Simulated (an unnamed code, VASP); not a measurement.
# CaF2 (Fluorite) in two plane-wave programs

Aim: how closely do two programs agree when they are given the same cell, functional and k mesh?

Calculated with the unnamed code; plane waves, with VASP 6.6.1 beside it; relaxation of cell and atoms at PBE and relaxation of cell and atoms at r2SCAN with rVV10.

## Step 1: The starting structure

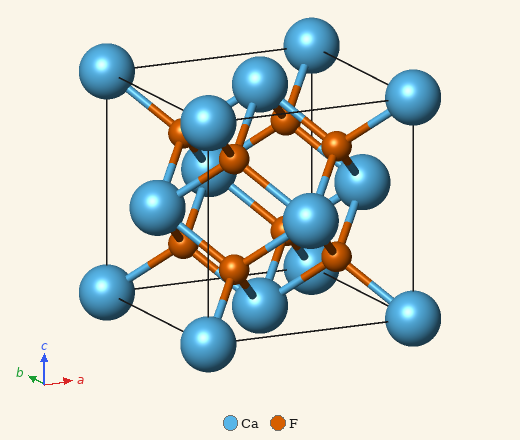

The cell as given, from a free direction (calcium blue, fluorine orange). This picture shows the conventional cell, with its axes. Some periodic images of atoms are drawn too.

As a file:

```xyz
3
Lattice="0.0000 2.7580 2.7580 2.7580 0.0000 2.7580 2.7580 2.7580 0.0000" Properties=species:S:1:pos:R:3 pbc="T T T"
Ca    0.0000    0.0000    0.0000
F     4.1371    4.1371    4.1371
F     1.3790    1.3790    1.3790
```

## Step 2: VASP: relaxation of cell and atoms, PBE

The relaxed volume is the usual yardstick between codes: its relative difference is about their pressure difference at one cell divided by the bulk modulus.

Lines of VASP's logs that name or quote its potential files are left out.

INCAR reads:

```
SYSTEM = CaF2
PREC = Accurate
ENCUT = 520
EDIFF = 1E-06
NELM = 100
ISMEAR = 0
SIGMA = 0.03
LREAL = .FALSE.
ALGO = Normal
GGA = PE
NBANDS = 18
LORBIT = 11
LWAVE = .FALSE.
LCHARG = .FALSE.
KPAR = 8
IBRION = 2
NSW = 50
ISIF = 3
EDIFFG = -0.006
```

POSCAR reads:

```
CaF2
1.0
    0.0000000000      2.7580413626      2.7580413626
    2.7580413626      0.0000000000      2.7580413626
    2.7580413626      2.7580413626      0.0000000000
Ca F
1 2
Direct
    0.0000000000      0.0000000000      0.0000000000
    0.7500000000      0.7500000000      0.7500000000
    0.2500000000      0.2500000000      0.2500000000
```

KPOINTS reads:

```
Automatic mesh
0
Gamma
8 8 8
0 0 0
```

Potentials, in the order of the species: Ca_sv and F (PBE family, release 64).

The run is started by

```sh
$ mpirun -np 8 vasp_std
```

Numbers of over 12 decimals in the logs are rounded to 6 here.

The log of the run:

```text
[banner, memory and clock lines left out]
running    8 mpi-ranks, on    1 nodes
 distrk:  each k-point on    1 cores,    8 groups
 distr:  one band on    1 cores,    1 groups

 POSCAR found type information on POSCAR CaF
 POSCAR found :  2 types and       3 ions
|                                                                             |
|           W    W    AA    RRRRR   N    N  II  N    N   GGGG   !!!           |
|           W    W   A  A   R    R  NN   N  II  NN   N  G    G  !!!           |
|           W    W  A    A  R    R  N N  N  II  N N  N  G       !!!           |
|           W WW W  AAAAAA  RRRRR   N  N N  II  N  N N  G  GGG   !            |
|           WW  WW  A    A  R   R   N   NN  II  N   NN  G    G                |
|           W    W  A    A  R    R  N    N  II  N    N   GGGG   !!!           |
|                                                                             |
|     For optimal performance we recommend to set                             |
|       NCORE = 2 up to number-of-cores-per-socket                            |
|     NCORE specifies how many cores store one orbital (NPAR=cpu/NCORE).      |
|     This setting can greatly improve the performance of VASP for DFT.       |
|     The default, NCORE=1 might be grossly inefficient on modern             |
|     multi-core architectures or massively parallel machines. Do your        |
|     Unfortunately you need to use the default for GW and RPA                |
|     calculations (for HF NCORE is supported but not extensively tested      |
|     yet).                                                                   |
|                                                                             |

 LDA part: xc-table for (Slater+PW92), standard interpolation
 POSCAR, INCAR and KPOINTS ok, starting setup
 FFT: planning ... GRIDC
 FFT: planning ... GRID_SOFT
 FFT: planning ... GRID
 WAVECAR not read
 entering main loop
       N       E                     dE             d eps       ncg     rms          rms(c)
DAV:   1     0.219325908321E+03    0.21933E+03   -0.13589E+04  1044   0.135E+03
DAV:   2    -0.797195417666E+01   -0.22730E+03   -0.22186E+03  1292   0.363E+02
DAV:   3    -0.183039575820E+02   -0.10332E+02   -0.10304E+02  1146   0.832E+01
DAV:   4    -0.186489657883E+02   -0.34501E+00   -0.34470E+00  1700   0.120E+01
DAV:   5    -0.186516479587E+02   -0.26822E-02   -0.26821E-02  1196   0.123E+00    0.803E+00
DAV:   6    -0.173146063467E+02    0.13370E+01   -0.61944E+00  1084   0.169E+01    0.309E+00
DAV:   7    -0.173169499589E+02   -0.23436E-02   -0.15171E-01  1270   0.359E+00    0.171E+00
DAV:   8    -0.173362637924E+02   -0.19314E-01   -0.39250E-02  1230   0.216E+00    0.184E-01
DAV:   9    -0.173399073464E+02   -0.36436E-02   -0.80247E-03  1334   0.634E-01    0.140E-01
DAV:  10    -0.173406587947E+02   -0.75145E-03   -0.14879E-03  1118   0.313E-01    0.159E-02
DAV:  11    -0.173406775381E+02   -0.18743E-04   -0.51765E-05  1420   0.628E-02    0.999E-03
DAV:  12    -0.173406842461E+02   -0.67080E-05   -0.15029E-05  1274   0.352E-02    0.455E-03
DAV:  13    -0.173406840599E+02    0.18623E-06   -0.43122E-06  1330   0.170E-02
   1 F= -.17340684E+02 E0= -.17340684E+02  d E =-.173407E+02
 curvature:   0.00 expect dE= 0.000E+00 dE for cont linesearch  0.000E+00
 trial: gam= 0.00000 g(F)=  0.181E-48 g(S)=  0.162E-04 ort = 0.000E+00 (trialstep = 0.100E+01)
 search vector abs. value=  0.162E-04
 bond charge predicted
       N       E                     dE             d eps       ncg     rms          rms(c)
DAV:   1    -0.173408481227E+02   -0.16388E-03   -0.37955E-03  1216   0.583E-01    0.102E-01
DAV:   2    -0.173406912535E+02    0.15687E-03   -0.71440E-04  1110   0.204E-01    0.258E-02
DAV:   3    -0.173406767940E+02    0.14460E-04   -0.28656E-05  1490   0.619E-02    0.109E-02
DAV:   4    -0.173406742369E+02    0.25571E-05   -0.15682E-05  1616   0.294E-02    0.366E-03
DAV:   5    -0.173406742302E+02    0.67166E-08   -0.21237E-07   616   0.454E-03
   2 F= -.17340674E+02 E0= -.17340674E+02  d E =0.982968E-05
 trial-energy change:    0.000010  1 .order   -0.000001   -0.000016    0.000015
 step:   0.5195(harm=  0.5195)  dis= 0.00000  next Energy=   -17.340688 (dE=-0.420E-05)
 reached required accuracy - stopping structural energy minimisation
```

Parts of OUTCAR (step 2):

```text
ion  position               nearest neighbor table
   1  0.000  0.000  0.000-   2 2.39   2 2.39   2 2.39   2 2.39   3 2.39   3 2.39   3 2.39   3 2.39

  LATTYP: Found a face centered cubic cell.
 ALAT       =     5.5160827252

 Subroutine GETGRP returns: Found 48 space group operations
 (whereof 48 operations were pure point group operations)

The static configuration has the point symmetry O_h .

 Found     29 irreducible k-points:

   k-points           NKPTS =     29   k-points in BZ     NKDIM =     29   number of bands    NBANDS=     18

   dimension x,y,z NGX =    30 NGY =   30 NGZ =   30
   dimension x,y,z NGXF=    60 NGYF=   60 NGZF=   60

   ENCUT  =  520.0 eV  38.22 Ry    6.18 a.u.   7.25  7.25  7.25*2*pi/ulx,y,z

   NELECT =      24.0000    total number of electrons

 k-points in reciprocal lattice and weights: Automatic mesh
   0.00000000  0.00000000  0.00000000       0.002
   0.12500000  0.00000000  0.00000000       0.016
   0.25000000  0.00000000  0.00000000       0.016
   0.37500000  0.00000000  0.00000000       0.016
   0.50000000  0.00000000  0.00000000       0.008
   0.12500000  0.12500000  0.00000000       0.012
   0.25000000  0.12500000  0.00000000       0.047
   0.37500000  0.12500000  0.00000000       0.047
   0.50000000  0.12500000  0.00000000       0.047
[...]
-0.37500000  0.50000000  0.12500000       0.023
  -0.25000000  0.50000000  0.25000000       0.012

 average (electrostatic) potential at core
       1 -46.1556       2 -76.9717       3 -76.9717

 E-fermi :  -0.9889

 k-point     1 :       0.0000    0.0000    0.0000
  band No.  band energies     occupation
    ...
      8      -3.1436      2.00000
      9      -3.1436      2.00000
     10      -1.3784      2.00000
     11      -1.3784      2.00000
     12      -1.3784      2.00000
     13       5.9708      0.00000
     14       7.9162      0.00000
     15       7.9162      0.00000
     16       9.8606      0.00000
     17       9.8606      0.00000
    ...

 k-point     2 :       0.1250    0.0000    0.0000
  band No.  band energies     occupation
    ...
      8      -3.0769      2.00000
      9      -3.0252      2.00000
     10      -1.5531      2.00000
     11      -1.4469      2.00000
     12      -1.4469      2.00000
     13       6.3649      0.00000
     14       7.9459      0.00000
     15       7.9459      0.00000
     16       9.7176      0.00000
     17       9.8239      0.00000
    ...

 k-point     3 :       0.2500    0.0000    0.0000
  band No.  band energies     occupation
    ...
      8      -2.9011      2.00000
      9      -2.7444      2.00000
     10      -1.9195      2.00000
     11      -1.6222      2.00000
     12      -1.6222      2.00000
     13       7.2655      0.00000
     14       8.0174      0.00000
     15       8.0174      0.00000
     16       9.4891      0.00000
     17       9.7354      0.00000
    ...

  Total       -0.0169350     -0.0169350     -0.0169350     -0.0000000      0.0000000     -0.0000000
  in kB       -0.6460706     -0.6460706     -0.6460706     -0.0000000      0.0000000     -0.0000000
  external PRESSURE =      -0.6460706 kB  Pullay stress =       0.0000000 kB

  energy-cutoff  :      520.00
  volume of cell :       42.00
      direct lattice vectors                 reciprocal lattice vectors
    -0.000000000  2.758853342  2.758853342    -0.181234715  0.181234715  0.181234715
     2.758853342 -0.000000000  2.758853342     0.181234715 -0.181234715  0.181234715
     2.758853342  2.758853342  0.000000000     0.181234715  0.181234715 -0.181234715

 POSITION                                       TOTAL-FORCE (eV/Angst)
 -----------------------------------------------------------------------------------
      2.75885      2.75885      0.00000        -0.000000      0.000000      0.000000
      4.13828      4.13828      4.13828         0.000000      0.000000     -0.000000
      1.37943      1.37943      1.37943        -0.000000     -0.000000      0.000000
 -----------------------------------------------------------------------------------
    total drift:                                0.000000     -0.000000      0.000000

  FREE ENERGIE OF THE ION-ELECTRON SYSTEM (eV)
  ---------------------------------------------------
  free  energy   TOTEN  =       -17.3406742302 eV

  energy  without entropy=      -17.3406742302  energy(sigma->0) =      -17.34067423

 reached required accuracy - stopping structural energy minimisation

 total charge
# of ion       s       p       d       tot
------------------------------------------
    1        2.019   5.866   0.203   8.087
    2        1.733   4.384   0.000   6.117
    3        1.733   4.384   0.000   6.117
--------------------------------------------------
tot          5.485  14.634   0.203  20.322

[... 3 further parts left out ...]
```

## Step 3: unnamed code: relaxation of cell and atoms, PBE

The unnamed code runs on its default PAW (the set named soft_2) files.

The same cell, functional, mesh and smearing now go to the unnamed code, which takes its cutoff from its data sets.

input.yaml reads:

```yaml
crystal:
  lattice:
    - [0.0, 2.7580413626, 2.7580413626]
    - [2.7580413626, 0.0, 2.7580413626]
    - [2.7580413626, 2.7580413626, 0.0]
  atoms:
    - { symbol: Ca, position: [0.0, 0.0, 0.0] }
    - { symbol: F, position: [0.75, 0.75, 0.75] }
    - { symbol: F, position: [0.25, 0.25, 0.25] }
hamiltonian:
  xc: pbe
  pseudopotentials: { kind: paw }
kpoints:
  mp_grid: { grid: [8, 8, 8] }
scf:
  occupations: { method: gaussian, width: 0.03 }
relax:
  f_tol: 0.01
  max_steps: 60
  cell: { stress_tol: 0.05 }
output:
  forces: true
  stress: true
```

The run is started by

```sh
$ dft run input.yaml --threads 4 --pin off --max-ram 9216MiB --backend cpu --events-out ev --progress --plain --runs-dir out
```

The log of the run:

```text
Engine: dft, aarch64-unknown-linux-gnu
Pseudopotentials: kind: paw
Pseudopotential: Ca, paw, valence charge 10, recommended cutoff 420 eV (normal), Ca.paw
Pseudopotential: F, paw, valence charge 7, recommended cutoff 420 eV (normal), F.paw
Functional definition: PBE
  parameter kappa = 0.804
  parameter beta = 0.066725
  exchange = pbe_x(kappa = kappa, mu = beta*pi^2/3)
  correlation = pbe_c(beta = beta)
Crystal: 3 atoms, lattice volume = 41.960 Å³
Basis set: ecut = 420 eV, 869 PW (Γ), exchange–correlation on 54×54×54 points (8 copies of the dense FFT grid, shifted against one another)
Bands: 16, of which v1, the nominal top of the filled ones, is band 12 counted from 1 (11 counted from 0)
Symmetry: 48 space group operations
Space group: Fm-3m (ITA 225), of the structure as read, at distance tolerance 3.5e-5 Å
k-points: 29 of 512
Non-local potential: Ca, projectors of the file, l = 0: 3, l = 1: 2, l = 2: 2
Non-local potential: F, projectors of the file, l = 0: 2, l = 1: 2, l = 2: 1
PAW form: soft (Blöchl's): semilocal exchange-correlation on the pseudo side does not see the compensation charge
PAW one-centre angular grid: Ca, 110 points (default); XC on 64 Gauss nodes
PAW one-centre angular grid: F, 110 points (default); XC on 64 Gauss nodes
Initial density: superposition of atomic densities (neutral atoms: chi_scale 0, normalization atom), corrected by the library's trained network
Initial wavefunctions: pseudopotential atomic-orbital guess
Functional: x = pbe(κ = 0.804, μ = 0.219515), c = pbe(β = 0.066725)
SCF iter   1: F=—  HF=-3439.810698 eV  |F-HF|=—  |Δ(HF+E_count)|=         —  Δρ=7.27e-4  dr2=1.28e-4  ethr=1.77e-3  ⟨swp⟩=7.1  Hψ=2901  notcnv=0
preconditioner: auto → none  [insulator: Δε(μ)=7.127 eV  Ē_g=18.270 eV  σ=0.030 eV  W_gap=1.00  n_scr=14 (ndim 8)  ℏωp=26.9 eV  f_vac=0.129  D(μ)=0.00/eV (n_scr^D=0)  ε∞_Penn≈3.2]
SCF iter   2: F=—  HF=-3439.811033 eV  |F-HF|=—  |Δ(HF+E_count)|=   3.35e-4  Δρ=1.04e-3  dr2=3.41e-4  ethr=5.34e-7  ⟨swp⟩=2.4  Hψ=1075  notcnv=0
SCF iter   3: F=—  HF=-3439.810977 eV  |F-HF|=—  |Δ(HF+E_count)|=   5.68e-5  Δρ=4.14e-4  dr2=6.02e-5  ethr=5.34e-7  ⟨swp⟩=2.0  Hψ=638  notcnv=0
SCF iter   4: F=—  HF=-3439.810687 eV  |F-HF|=—  |Δ(HF+E_count)|=   2.90e-4  Δρ=6.89e-5  dr2=1.11e-6  ethr=2.51e-7  ⟨swp⟩=2.0  Hψ=721  notcnv=0
iter 5 did not close the SCF: its close was put off for the readings that it lacked (scf_convergence_deferred on its scf_iter line)
SCF iter   5: F=-3439.810690 eV  HF=-3439.810690 eV  |F-HF|=1.47e-8  |Δ(HF+E_count)|=   3.12e-6  Δρ=1.74e-5  dr2=7.11e-8  ethr=4.63e-9  ⟨swp⟩=2.0  Hψ=812  notcnv=0
SCF iter   6: F=-3439.810690 eV  HF=-3439.810690 eV  |F-HF|=3.76e-9  |Δ(HF+E_count)|=   2.25e-8  Δρ=4.84e-6  dr2=7.51e-9  ethr=2.96e-10  ⟨swp⟩=1.8  Hψ=1555  notcnv=0
SCF 1 converged in 6 iterations: F = -3439.810690 eV  dr2 = 7.51e-9
  greatest PAW one-centre occupation: 0.995 electrons in one spin orbital (limit 2), on the Ca atom at site 0 (counted from 0), in its partial waves of l = 0
relax step   1: F+E_penalty+E_count = -3439.81069023 eV  Δ(F+E_penalty+E_count) = +0.000e0 eV  max|allowed force component| = 4.240e-18 eV/Å  Δτ_max = 0.0000 Å  P = -0.214 GPa  Ω = 41.960 Å³  (6 SCF iters, dr2 threshold 1.00e-7 eV, accepted)
[...]
relax step   2: F+E_penalty+E_count = -3439.81110292 eV  Δ(F+E_penalty+E_count) = -4.127e-4 eV  max|allowed force component| = 2.660e-17 eV/Å  Δτ_max = 0.0000 Å  P = -0.015 GPa  Ω = 41.861 Å³  energy of the carried Pulay correction = +3.424e-4 eV  (4 SCF iters, dr2 threshold 1.14e-7 eV, accepted)
[...]
relax step   3: F+E_penalty+E_count = -3439.81079013 eV  Δ(F+E_penalty+E_count) = +3.128e-4 eV  max|allowed force component| = 2.698e-17 eV/Å  Δτ_max = 0.0000 Å  P = -0.033 GPa  Ω = 41.861 Å³  stress off target by 3.28e-2 GPa  SCF on the basis re-selected at this cell (its energy is not comparable with the rows above)  (7 SCF iters)
basis re-selected at this cell: Δ(F+E_penalty+E_count) = +3.128e-4 eV, ΔP = -0.018 GPa vs the last step (what re-selecting the basis moved, of the pressure what is left beyond the Pulay correction that the steps carried, after the strain that the cell walked since its last selection, with what the two solves' SCF thresholds leave and, on support functions, any second-order correction that the steps lacked; it is no m [...]
SCF converged after 7 iterations
Free energy (F): -3439.810790 eV
Harris-Foulkes:  -3439.810790 eV  (|F-HF|=2.73e-12)
Internal energy: -3439.810790 eV  (E = F + TS)
E sigma→0 (E₀):  -3439.810790 eV
Fermi energy:    6.638366 eV
--- Per-component energies (eV) ---
  E_band       = -193.081807
  E_kinetic    = 693.052024
  E_local      = -1810.769452  (includes V_loc(G=0)·N_el)
  E_nonlocal   = 210.003679
  E_hartree    = 644.811477
  E_xc         = -298.815229
  E_vxc        = -378.282515  (∫ρ·V_xc dr)
  E_paw        = -1259.455043  (= ΣΔE_a)
  E_vpaw       = -196.712569  (= ΣTr[D̂ρ^β])
  E_aug_tail   = 0.004084  (compensation charges beyond the density's cutoff)
  E_ewald      = -1618.642330
  E_smearing   = -0.000000  (= −TS)
  E_closure    = 0.000000  (closes the sum)
  Σ components = -3439.810790   (vs F -3439.810790, Δ=0.00e0)
--- Forces (eV/Å), atoms counted from 1 ---
  atom   1  Ca    -0.00000000     0.00000000     0.00000000
  atom   2  F     -0.00000000    -0.00000000    -0.00000000
  atom   3  F      0.00000000     0.00000000     0.00000000
  max |Σ_I F_I| component: 2.31e-18 eV/Å
--- Stress (GPa, compression-positive) ---
       -0.032780      -0.000000      -0.000000
       -0.000000      -0.032780      -0.000000
       -0.000000       0.000000      -0.032780
  P = ⅓ Tr σ = -0.0328 GPa (-0.328 kbar)
--- Relaxed structure (2 steps of the walk, 2 accepted, 1 SCFs on fresh bases) ---
  F+E_penalty+E_count = -3439.81079013 eV   max|allowed force component| = 2.698e-17 eV/Å   (the final SCF, on the basis selected at the relaxed cell)
  cell:  # Å, volume = 41.8613 Å³
    - [0, 2.755883, 2.755883]
    - [2.755883, 0, 2.755883]
    - [2.755883, 2.755883, 0]
  atoms:
    - { symbol: Ca, position: [0, 0, 0] }
    - { symbol: F, position: [0.750000, 0.750000, 0.750000] }
    - { symbol: F, position: [0.25, 0.25, 0.25] }
```

Elapsed: 2 s, on 4 threads of Arm Neoverse N1, shared host; peak memory 0.29 GiB; 6 s of CPU time.

## Step 4: Differences

Known differences besides the PAW data sets themselves: both relaxations stop at a tolerance, which leaves soft axes loose, and VASP keeps its plane-wave basis; the cutoff is 420 eV in the unnamed code and 520 eV in VASP; VASP leaves aspherical gradient terms in its spheres out (LASPH is not set), the unnamed code keeps them; the unnamed code adds a Pulay correction to the stress that steers its cell, VASP none. Total energies have different zeros and are not compared.

The two programs side by side:

```
                                         quantity  unnamed  VASP  difference
                                      volume (Å³)   41.86  42.00     -0.32 %
edge a after relaxation, in the typed setting (Å)   3.897  3.902     -0.11 %
```

The walks stopped with -0.03 GPa left in the unnamed code and -0.06 GPa in VASP; each walk ends within a tolerance, so the volume difference is uncertain by about these residues over the bulk modulus, most in soft cells.

(Part 1 of 2 ends here.)

[Lines on the potential files, build, host, timing and source positions are cut from VASP's logs without a mark.]

[Logs are printed without paths, hosts, clocks, repeated set-up lines and the standing remarks that a program may print on its own settings, such as how far it seeks lower states.]

[Hosts, paths, dates, database ids (printed as entryN), source tags and the programs' standing remarks are cut or masked in the printed files.]
